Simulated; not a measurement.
# HfH2: a test of stability by relaxation

This session takes HfH2 and sets out to relax the cell, break the symmetry and see whether a relaxation comes back and disturb the structure and relax it again.

Program: an electronic-structure code. Level of theory: DFT PBE, scalar-relativistic, plane waves, PAW. These are calculated values, not measurements.

3 further runs of the same task are left out: 3 that didn't finish.

## (1) Starting point

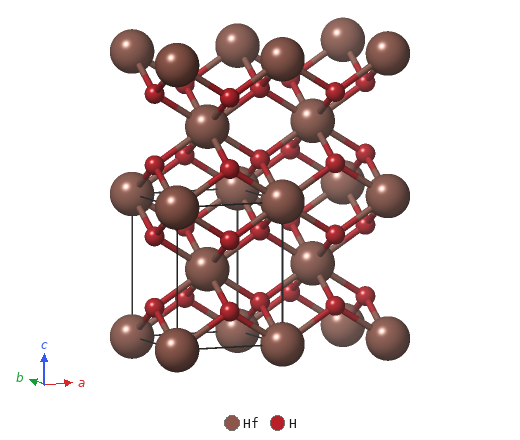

The starting structure, seen slightly off an axis (hafnium brown, hydrogen red). 2×1×2 cells are drawn. Atoms on the faces are drawn again on the opposite ones. The cell drawn here is the conventional one.

As a file:

```cif
data_structure
_symmetry_space_group_name_H-M 'P 1'
_symmetry_Int_Tables_number 1
_cell_length_a 3.2868
_cell_length_b 3.2868
_cell_length_c 3.2868
_cell_angle_alpha 116.112
_cell_angle_beta 116.112
_cell_angle_gamma 96.878
_cell_volume 26.38
loop_
_atom_site_label
_atom_site_type_symbol
_atom_site_fract_x
_atom_site_fract_y
_atom_site_fract_z
_atom_site_occupancy
Hf1 Hf 0.00000 0.00000 0.00000 1
H1 H 0.75000 0.25000 0.50000 1
H2 H 0.25000 0.75000 0.50000 1
```

The structure comes from the Crystallography Open Database.

## (2) Probe: one point at the start

Input file input.yaml:

```yaml
crystal:
  lattice:
    - [-1.739, 1.739, 2.1805]
    - [1.739, -1.739, 2.1805]
    - [1.739, 1.739, -2.1805]
  atoms:
    - { symbol: Hf, position: [0.0, 0.0, 0.0] }
    - { symbol: H, position: [0.75, 0.25, 0.5] }
    - { symbol: H, position: [0.25, 0.75, 0.5] }
basis:
  ecutwfc: 420
kpoints:
  mp_grid: { grid: [8, 8, 8] }
hamiltonian:
  xc: pbe
scf:
  occupations: { method: gaussian, width: 0.1 }
output:
  forces: true
  stress: true
  eigenvalues: true
```

Command:

```console
dft run input.yaml --threads 1 --pin off --max-ram 2560MiB --backend cpu --events-out ev --progress --plain --runs-dir out
```

What it wrote, cut to the lines that bear on the results:

```text
Warning: RAYON_NUM_THREADS=1 ignored (pool sized by the plan → 1); use --threads N
[...]
Pseudopotentials: kind: paw
Pseudopotential: Hf, paw, valence charge 26, recommended cutoff 420 eV (normal), Hf.paw
Pseudopotential: H, paw, valence charge 1, recommended cutoff 420 eV (normal), H.paw
Functional definition: PBE
[...]
Crystal: 3 atoms, lattice volume = 26.376 Å³
Basis set: ecut = 420 eV, 519 PW (Γ), exchange–correlation on 48×48×48 points (8 copies of the dense FFT grid, shifted against one another)
Bands: 18, of which v1, the nominal top of the filled ones, is band 14 counted from 1 (13 counted from 0)
Symmetry: 16 space group operations
Space group: I4/mmm (ITA 139), of the structure as read, at distance tolerance 3.0e-5 Å
[...]
Free energy (F): -15754.525461 eV
[...]
E sigma→0 (E₀):  -15754.524361 eV
Entropy (-TS):   -0.002200 eV (-0.733 meV/atom)
Fermi energy:    18.223573 eV
[...]
--- Forces (eV/Å), atoms counted from 1 ---
  atom   1  Hf     0.00000000     0.00000000     0.00000000
  atom   2  H      0.00000000     0.00000000     0.00000000
  atom   3  H      0.00000000    -0.00000000     0.00000000
[...]
--- Stress (GPa, compression-positive) ---
       -0.099600      -0.000000       0.000000
       -0.000000      -0.099600       0.000000
        0.000000       0.000000      -1.459203
  P = ⅓ Tr σ = -0.5528 GPa (-5.528 kbar)
--- Band table (eV; the first three rows and the last of 59) ---
  k-point 0: bands = ["-44.2114", "-12.6926", "-12.6926", "-12.6459", "5.7287", "5.8373", "5.8373", "5.8433", "5.8684", "5.8684", "5.8947", "7.0034", "16.9853", "17.8331", "17.8331", "18.6498", "20.1466", "21.4763"]
[...]
```

Run time: 2.9 s. Hardware: 1 thread of Arm Neoverse V1, shared host; peak memory 0.3 GiB.

Read-out: pressure -0.6 GPa, largest force 0.00 eV/Å, gap on this mesh none (metal). The gap decides the next run's mesh: 16×16×16 points.

## (3) Full relaxation

input.yaml, as its differences from that of step 2:

```diff
@@ -12,3 +12,3 @@
 kpoints:
-  mp_grid: { grid: [8, 8, 8] }
+  mp_grid: { grid: [16, 16, 16] }
 hamiltonian:
@@ -21 +21,6 @@
   eigenvalues: true
+relax:
+  adjacent_minimum: "off"
+  f_tol: 0.005
+  max_steps: 80
+  cell: { stress_tol: 0.05 }
```

Command:

```console
dft run input.yaml --threads 1 --pin off --max-ram 2560MiB --backend cpu --events-out ev --progress --plain --runs-dir out
```

What it wrote:

```text
Warning: RAYON_NUM_THREADS=1 ignored (pool sized by the plan → 1); use --threads N
Engine: dft, aarch64-unknown-linux-gnu
Pseudopotentials: kind: paw
Pseudopotential: Hf, paw, valence charge 26, recommended cutoff 420 eV (normal), Hf.paw
Pseudopotential: H, paw, valence charge 1, recommended cutoff 420 eV (normal), H.paw
Functional definition: PBE
  parameter kappa = 0.804
  parameter beta = 0.06672455060314922
  exchange = pbe_x(kappa = kappa, mu = beta*pi^2/3)
  correlation = pbe_c(beta = beta)
Crystal: 3 atoms, lattice volume = 26.376 Å³
Basis set: ecut = 420 eV, 519 PW (Γ), exchange–correlation on 48×48×48 points (8 copies of the dense FFT grid, shifted against one another)
Bands: 18, of which v1, the nominal top of the filled ones, is band 14 counted from 1 (13 counted from 0)
Symmetry: 16 space group operations
Space group: I4/mmm (ITA 139), of the structure as read, at distance tolerance 3.0e-5 Å
k-points: 349 of 4096
Non-local potential: Hf, projectors of the file, l = 0: 3, l = 1: 2, l = 2: 2, l = 3: 3
Non-local potential: H, projectors of the file, l = 0: 2, l = 1: 1
PAW form: soft (Blöchl's): semilocal exchange-correlation on the pseudo side does not see the compensation charge
PAW one-centre angular grid: Hf, 590 points (default); XC on 64 Gauss nodes
PAW one-centre angular grid: H, 110 points (default); XC on 64 Gauss nodes
Initial density: superposition of atomic densities (neutral atoms: chi_scale 0, normalization atom), corrected by the library's trained network
Initial wavefunctions: pseudopotential atomic-orbital guess
Functional: x = pbe(κ = 0.804, μ = 0.2195149727645171), c = pbe(β = 0.06672455060314922)
SCF iter   1: F=—  HF=-15754.523015 eV  |F-HF|=—  |Δ(HF+E_count)|=         —  Δρ=1.75e-3  dr2=3.70e-4  ethr=1.77e-3  ⟨swp⟩=4.5  Hψ=25800  notcnv=0
preconditioner: auto → Kerker (q_TF=auto, 2.756 Å⁻¹)  [metal: Δε(μ)=0.050 eV  Ē_g=18.615 eV  σ=0.100 eV  W_gap=0.27  n_scr=12 (ndim 8)  ℏωp=36.9 eV  f_vac=0.000  D(μ)=0.48/eV (n_scr^D=0)]
SCF iter   2: F=—  HF=-15754.523534 eV  |F-HF|=—  |Δ(HF+E_count)|=   5.19e-4  Δρ=1.07e-3  dr2=1.51e-4  ethr=1.32e-6  ⟨swp⟩=2.2  Hψ=13365  notcnv=0
SCF iter   3: F=—  HF=-15754.523736 eV  |F-HF|=—  |Δ(HF+E_count)|=   2.02e-4  Δρ=2.12e-4  dr2=9.04e-6  ethr=5.41e-7  ⟨swp⟩=2.9  Hψ=10958  notcnv=0
SCF iter   4: F=—  HF=-15754.523735 eV  |F-HF|=—  |Δ(HF+E_count)|=   1.43e-6  Δρ=1.05e-4  dr2=1.83e-6  ethr=3.23e-8  ⟨swp⟩=2.0  Hψ=11184  notcnv=0
SCF iter   5: F=—  HF=-15754.523737 eV  |F-HF|=—  |Δ(HF+E_count)|=   2.36e-6  Δρ=4.42e-5  dr2=3.12e-7  ethr=6.53e-9  ⟨swp⟩=2.0  Hψ=8881  notcnv=0
SCF iter   6: F=-15754.523737 eV  HF=-15754.523737 eV  |F-HF|=1.43e-9  |Δ(HF+E_count)|=   3.77e-7  Δρ=6.85e-6  dr2=7.88e-9  ethr=3.57e-10  ⟨swp⟩=5.0  Hψ=24575  notcnv=0
SCF 1 converged in 6 iterations: F = -15754.523737 eV  dr2 = 7.88e-9
relax step   1: F+E_penalty+E_count = -15754.52373724 eV  Δ(F+E_penalty+E_count) = +0.000e0 eV  max|allowed force component| = 3.253e-19 eV/Å  Δτ_max = 0.0000 Å  P = -0.490 GPa  Ω = 26.376 Å³  (6 SCF iters, dr2 threshold 1.00e-7 eV, accepted)
Crystal: 3 atoms, lattice volume = 26.078 Å³
Initial density: handed on by an earlier stage of this run
Initial wavefunctions: those handed on with the density
iter 1 solved again at ethr=1.11e-6 eV; its pass at ethr=3.10e-3 eV (dr2=3.11e-4 eV) is discarded
SCF iter   1: F=—  HF=-15754.524855 eV  |F-HF|=—  |Δ(HF+E_count)|=         —  Δρ=1.40e-3  dr2=2.96e-4  ethr=1.11e-6  ⟨swp⟩=2.1  Hψ=39190  notcnv=0
preconditioner: auto → Kerker (q_TF=auto, 2.761 Å⁻¹)  [metal: Δε(μ)=0.032 eV  Ē_g=18.633 eV  σ=0.100 eV  W_gap=0.18  n_scr=12 (ndim 8)  ℏωp=37.1 eV  f_vac=0.000  D(μ)=0.51/eV (n_scr^D=0)]
SCF iter   2: F=—  HF=-15754.524802 eV  |F-HF|=—  |Δ(HF+E_count)|=   5.34e-5  Δρ=7.46e-4  dr2=8.44e-5  ethr=1.06e-6  ⟨swp⟩=2.8  Hψ=11278  notcnv=0
SCF iter   3: F=—  HF=-15754.524792 eV  |F-HF|=—  |Δ(HF+E_count)|=   9.51e-6  Δρ=2.41e-4  dr2=1.27e-5  ethr=3.02e-7  ⟨swp⟩=2.0  Hψ=9393  notcnv=0
SCF iter   4: F=—  HF=-15754.524785 eV  |F-HF|=—  |Δ(HF+E_count)|=   7.49e-6  Δρ=1.11e-4  dr2=2.23e-6  ethr=4.52e-8  ⟨swp⟩=2.0  Hψ=11181  notcnv=0
SCF iter   5: F=-15754.524785 eV  HF=-15754.524785 eV  |F-HF|=1.15e-8  |Δ(HF+E_count)|=   1.54e-7  Δρ=1.83e-5  dr2=9.47e-8  ethr=1.07e-9  ⟨swp⟩=3.7  Hψ=27209  notcnv=0
SCF 2 converged in 5 iterations: F = -15754.524785 eV  dr2 = 9.47e-8
relax step   2: F+E_penalty+E_count = -15754.52478511 eV  Δ(F+E_penalty+E_count) = -1.048e-3 eV  max|allowed force component| = 2.168e-19 eV/Å  Δτ_max = 0.0000 Å  P = +0.967 GPa  Ω = 26.078 Å³  energy of the carried Pulay correction = +4.116e-4 eV  (5 SCF iters, dr2 threshold 3.00e-7 eV, accepted)
Crystal: 3 atoms, lattice volume = 26.263 Å³
Basis set: ecut = 420 eV, 527 PW (Γ), exchange–correlation on 48×48×48 points (8 copies of the dense FFT grid, shifted against one another)
iter 1 solved again at ethr=3.62e-7 eV; its pass at ethr=3.10e-3 eV (dr2=1.01e-4 eV) is discarded
SCF iter   1: F=—  HF=-15754.525141 eV  |F-HF|=—  |Δ(HF+E_count)|=         —  Δρ=7.65e-4  dr2=1.23e-4  ethr=3.62e-7  ⟨swp⟩=2.1  Hψ=33839  notcnv=0
preconditioner: auto → Kerker (q_TF=auto, 2.758 Å⁻¹)  [metal: Δε(μ)=0.041 eV  Ē_g=18.639 eV  σ=0.100 eV  W_gap=0.23  n_scr=12 (ndim 8)  ℏωp=36.9 eV  f_vac=0.000  D(μ)=0.50/eV (n_scr^D=0)]
SCF iter   2: F=—  HF=-15754.525114 eV  |F-HF|=—  |Δ(HF+E_count)|=   2.68e-5  Δρ=3.87e-4  dr2=3.35e-5  ethr=3.62e-7  ⟨swp⟩=2.7  Hψ=10897  notcnv=0
SCF iter   3: F=—  HF=-15754.525105 eV  |F-HF|=—  |Δ(HF+E_count)|=   8.79e-6  Δρ=1.27e-4  dr2=4.50e-6  ethr=1.20e-7  ⟨swp⟩=2.0  Hψ=9514  notcnv=0
SCF iter   4: F=—  HF=-15754.525102 eV  |F-HF|=—  |Δ(HF+E_count)|=   3.01e-6  Δρ=6.46e-5  dr2=7.56e-7  ethr=1.61e-8  ⟨swp⟩=2.0  Hψ=11181  notcnv=0
SCF iter   5: F=-15754.525102 eV  HF=-15754.525102 eV  |F-HF|=1.39e-8  |Δ(HF+E_count)|=   3.14e-9  Δρ=1.12e-5  dr2=3.33e-8  ethr=1.07e-9  ⟨swp⟩=5.0  Hψ=26398  notcnv=0
SCF 3 converged in 5 iterations: F = -15754.525102 eV  dr2 = 3.33e-8
relax step   3: F+E_penalty+E_count = -15754.52510233 eV  Δ(F+E_penalty+E_count) = -3.172e-4 eV  max|allowed force component| = 3.253e-19 eV/Å  Δτ_max = 0.0000 Å  P = -0.040 GPa  Ω = 26.263 Å³  energy of the carried Pulay correction = +1.519e-4 eV  (5 SCF iters, dr2 threshold 3.00e-7 eV, accepted)
Crystal: 3 atoms, lattice volume = 26.257 Å³
iter 1 solved again at ethr=5.90e-10 eV; its pass at ethr=3.10e-3 eV (dr2=1.65e-7 eV) is discarded
SCF iter   1: F=—  HF=-15754.525106 eV  |F-HF|=—  |Δ(HF+E_count)|=         —  Δρ=3.27e-5  dr2=1.85e-7  ethr=5.90e-10  ⟨swp⟩=3.0  Hψ=35351  notcnv=0
preconditioner: auto → Kerker (q_TF=auto, 2.758 Å⁻¹)  [metal: Δε(μ)=0.042 eV  Ē_g=18.629 eV  σ=0.100 eV  W_gap=0.23  n_scr=12 (ndim 8)  ℏωp=37.0 eV  f_vac=0.000  D(μ)=0.49/eV (n_scr^D=0)]
SCF iter   2: F=—  HF=-15754.525113 eV  |F-HF|=—  |Δ(HF+E_count)|=   6.95e-6  Δρ=1.81e-5  dr2=4.96e-8  ethr=5.90e-10  ⟨swp⟩=2.0  Hψ=11178  notcnv=0
SCF iter   3: F=—  HF=-15754.525113 eV  |F-HF|=—  |Δ(HF+E_count)|=   1.85e-8  Δρ=6.62e-6  dr2=7.78e-9  ethr=1.77e-10  ⟨swp⟩=2.0  Hψ=10806  notcnv=0
SCF iter   4: F=-15754.525113 eV  HF=-15754.525113 eV  |F-HF|=1.37e-9  |Δ(HF+E_count)|=  3.46e-10  Δρ=3.59e-6  dr2=2.09e-9  ethr=2.46e-11  ⟨swp⟩=4.7  Hψ=23813  notcnv=0
SCF 4 converged in 4 iterations: F = -15754.525113 eV  dr2 = 2.09e-9
relax step   4: F+E_penalty+E_count = -15754.52511262 eV  Δ(F+E_penalty+E_count) = -1.029e-5 eV  max|allowed force component| = 1.084e-19 eV/Å  Δτ_max = 0.0000 Å  P = -0.003 GPa  Ω = 26.257 Å³  energy of the carried Pulay correction = +1.605e-4 eV  (4 SCF iters, dr2 threshold 6.88e-9 eV, accepted)
Initial wavefunctions: pseudopotential atomic-orbital guess (no wavefunctions were taken with the density)
iter 1 solved again at ethr=6.53e-9 eV; its pass at ethr=3.10e-3 eV (dr2=1.83e-6 eV) is discarded
SCF iter   1: F=—  HF=-15754.524966 eV  |F-HF|=—  |Δ(HF+E_count)|=         —  Δρ=7.52e-5  dr2=6.04e-8  ethr=6.53e-9  ⟨swp⟩=3.7  Hψ=46841  notcnv=0
preconditioner: auto → Kerker (q_TF=auto, 2.758 Å⁻¹)  [metal: Δε(μ)=0.042 eV  Ē_g=18.630 eV  σ=0.100 eV  W_gap=0.23  n_scr=12 (ndim 8)  ℏωp=37.0 eV  f_vac=0.000  D(μ)=0.49/eV (n_scr^D=0)]
SCF iter   2: F=—  HF=-15754.524976 eV  |F-HF|=—  |Δ(HF+E_count)|=   9.97e-6  Δρ=3.89e-5  dr2=1.69e-8  ethr=2.16e-10  ⟨swp⟩=2.0  Hψ=10242  notcnv=0
SCF iter   3: F=—  HF=-15754.524977 eV  |F-HF|=—  |Δ(HF+E_count)|=   9.81e-7  Δρ=1.15e-5  dr2=1.87e-9  ethr=6.05e-11  ⟨swp⟩=2.0  Hψ=9768  notcnv=0
SCF iter   4: F=—  HF=-15754.524977 eV  |F-HF|=—  |Δ(HF+E_count)|=   8.41e-8  Δρ=1.04e-6  dr2=6.62e-11  ethr=6.69e-12  ⟨swp⟩=2.0  Hψ=11177  notcnv=0
SCF iter   5: F=-15754.524977 eV  HF=-15754.524977 eV  |F-HF|=1.82e-12  |Δ(HF+E_count)|=  5.82e-10  Δρ=1.17e-7  dr2=4.47e-12  ethr=1.00e-12  ⟨swp⟩=6.1  Hψ=31093  notcnv=0
SCF 5 converged in 5 iterations: F = -15754.524977 eV  dr2 = 4.47e-12
relax step   5: F+E_penalty+E_count = -15754.52497726 eV  Δ(F+E_penalty+E_count) = +1.354e-4 eV  max|allowed force component| = 1.084e-19 eV/Å  Δτ_max = 0.0000 Å  P = -0.005 GPa  Ω = 26.257 Å³  stress off target by 1.46e-2 GPa  SCF on the basis re-selected at this cell (its energy is not comparable with the rows above)  (5 SCF iters)
basis re-selected at this cell: Δ(F+E_penalty+E_count) = +1.354e-4 eV, ΔP = -0.002 GPa vs the last step (what re-selecting the basis moved, of the pressure what is left beyond the Pulay correction that the steps carried, after the strain that the cell walked since its last selection, with what the two solves' SCF thresholds leave and, on support functions, any second-order correction that the steps lacked; it is no measure of the basis error at this ecutwfc). This SCF's stress stands 1.46e-2 GPa from its target on what of the cell is left free (relax.cell.stress_tol is 5.00e-2 GPa) and its largest allowed force component is 1.08e-19 eV/Å (relax.f_tol is 5.00e-3 eV/Å): within both
SCF converged after 5 iterations
Free energy (F): -15754.524977 eV
Harris-Foulkes:  -15754.524977 eV  (|F-HF|=1.82e-12)
Internal energy: -15754.522510 eV  (E = F + TS)
E sigma→0 (E₀):  -15754.523744 eV
Entropy (-TS):   -0.002467 eV (-0.822 meV/atom)
Fermi energy:    18.418314 eV
--- Per-component energies (eV) ---
  E_band       = -1.682370
  E_kinetic    = 452.591642
  E_local      = -5339.496962  (includes V_loc(G=0)·N_el)
  E_nonlocal   = -1241.789152
  E_hartree    = 2496.903019
  E_xc         = -318.927812
  E_vxc        = -290.938670  (∫ρ·V_xc dr)
  E_paw        = -6927.672227  (= ΣΔE_a)
  E_vpaw       = 1424.147152  (= ΣTr[D̂ρ^β])
  E_aug_tail   = -0.002513  (compensation charges beyond the density's cutoff)
  E_ewald      = -4876.128507
  E_smearing   = -0.002467  (= −TS)
  E_closure    = -0.000000  (closes the sum)
  Σ components = -15754.524977   (vs F -15754.524977, Δ=0.00e0)
--- Forces (eV/Å), atoms counted from 1 ---
  atom   1  Hf     0.00000000     0.00000000    -0.00000000
  atom   2  H      0.00000000     0.00000000     0.00000000
  atom   3  H      0.00000000     0.00000000     0.00000000
  max |Σ_I F_I| component: 3.25e-19 eV/Å
--- Stress (GPa, compression-positive) ---
       -0.000439       0.000000       0.000000
        0.000000      -0.000439       0.000000
        0.000000       0.000000      -0.014568
  P = ⅓ Tr σ = -0.0051 GPa (-0.051 kbar)
--- Band table (eV; the first three rows and the last of 349) ---
  k-point 0: bands = ["-44.1018", "-12.5838", "-12.5838", "-12.5293", "5.8398", "5.9458", "5.9458", "5.9554", "5.9779", "5.9779", "6.0078", "7.0670", "17.1285", "17.9226", "17.9226", "18.8358", "20.1354", "21.5819"]
  k-point 1: bands = ["-44.1003", "-12.6071", "-12.5874", "-12.5375", "5.8433", "5.9450", "5.9469", "5.9558", "5.9762", "5.9766", "6.0061", "7.2020", "16.1681", "18.0391", "18.8959", "19.0258", "20.0031", "21.4700"]
  k-point 2: bands = ["-44.0959", "-12.6728", "-12.5976", "-12.5609", "5.8535", "5.9436", "5.9497", "5.9570", "5.9717", "5.9732", "6.0012", "7.5969", "15.0467", "18.3857", "19.0784", "19.4690", "20.5675", "21.3931"]
  k-point 348: bands = ["-44.0458", "-13.0661", "-12.8556", "-12.8556", "5.9307", "5.9400", "5.9416", "5.9416", "5.9630", "5.9863", "5.9863", "10.5565", "14.1078", "14.6090", "22.9663", "23.0805", "23.0805", "23.8698"]
--- Relaxed structure (4 steps of the walk, 4 accepted, 1 SCFs on fresh bases) ---
  F+E_penalty+E_count = -15754.52497726 eV   max|allowed force component| = 1.084e-19 eV/Å   (the final SCF, on the basis selected at the relaxed cell)
  cell:  # Å, volume = 26.2568 Å³
    - [-1.7456058799915861, 1.7456058799915861, 2.1542173220259837]
    - [1.7456058799915861, -1.7456058799915861, 2.1542173220259837]
    - [1.7456058799915861, 1.7456058799915861, -2.1542173220259837]
  atoms:
    - { symbol: Hf, position: [7.799028830210135e-36, 8.747217478588599e-35, 6.582948620591136e-35] }
    - { symbol: H, position: [0.7500000000000001, 0.24999999999999997, 0.5000000000000001] }
    - { symbol: H, position: [0.24999999999999997, 0.7500000000000001, 0.5000000000000001] }
```

Wall time 50 s (1 thread of Arm Neoverse V1, shared host); peak memory 0.44 GiB.

Step by step:

```csv
step,energy from step 1 (eV/cell),largest force component (eV/Å),pressure (GPa),volume (Å³)
1,0.0000,0.0000,-0.49,26.38
2,-0.0010,0.0000,0.97,26.08
3,-0.0014,0.0000,-0.04,26.26
4,-0.0014,0.0000,0.00,26.26
5,-0.0012,0.0000,-0.01,26.26
```

Step 1 is the start. Step 5 repeats the geometry before it on a plane-wave basis chosen anew for that cell, so its energy need not be comparable with the rows above.

Lengths and angles in the start's conventional setting:

|  | before | after | change |
| --- | --- | --- | --- |
| a (Å) | 3.478 | 3.491 | +0.4 % |
| b (Å) | 3.478 | 3.491 | +0.4 % |
| c (Å) | 4.361 | 4.308 | -1.2 % |
| volume (Å³/atom) | 8.79 | 8.75 | -0.5 % |
| shortest distance (Å) | 2.053 | 2.051 | -0.1 % |
| space group (0.01 Å) | I4/mmm | I4/mmm | same |

Forces and stress were held to the start's 16 operations: a distortion of lower symmetry was not tested.

[end of part 1 of 3]
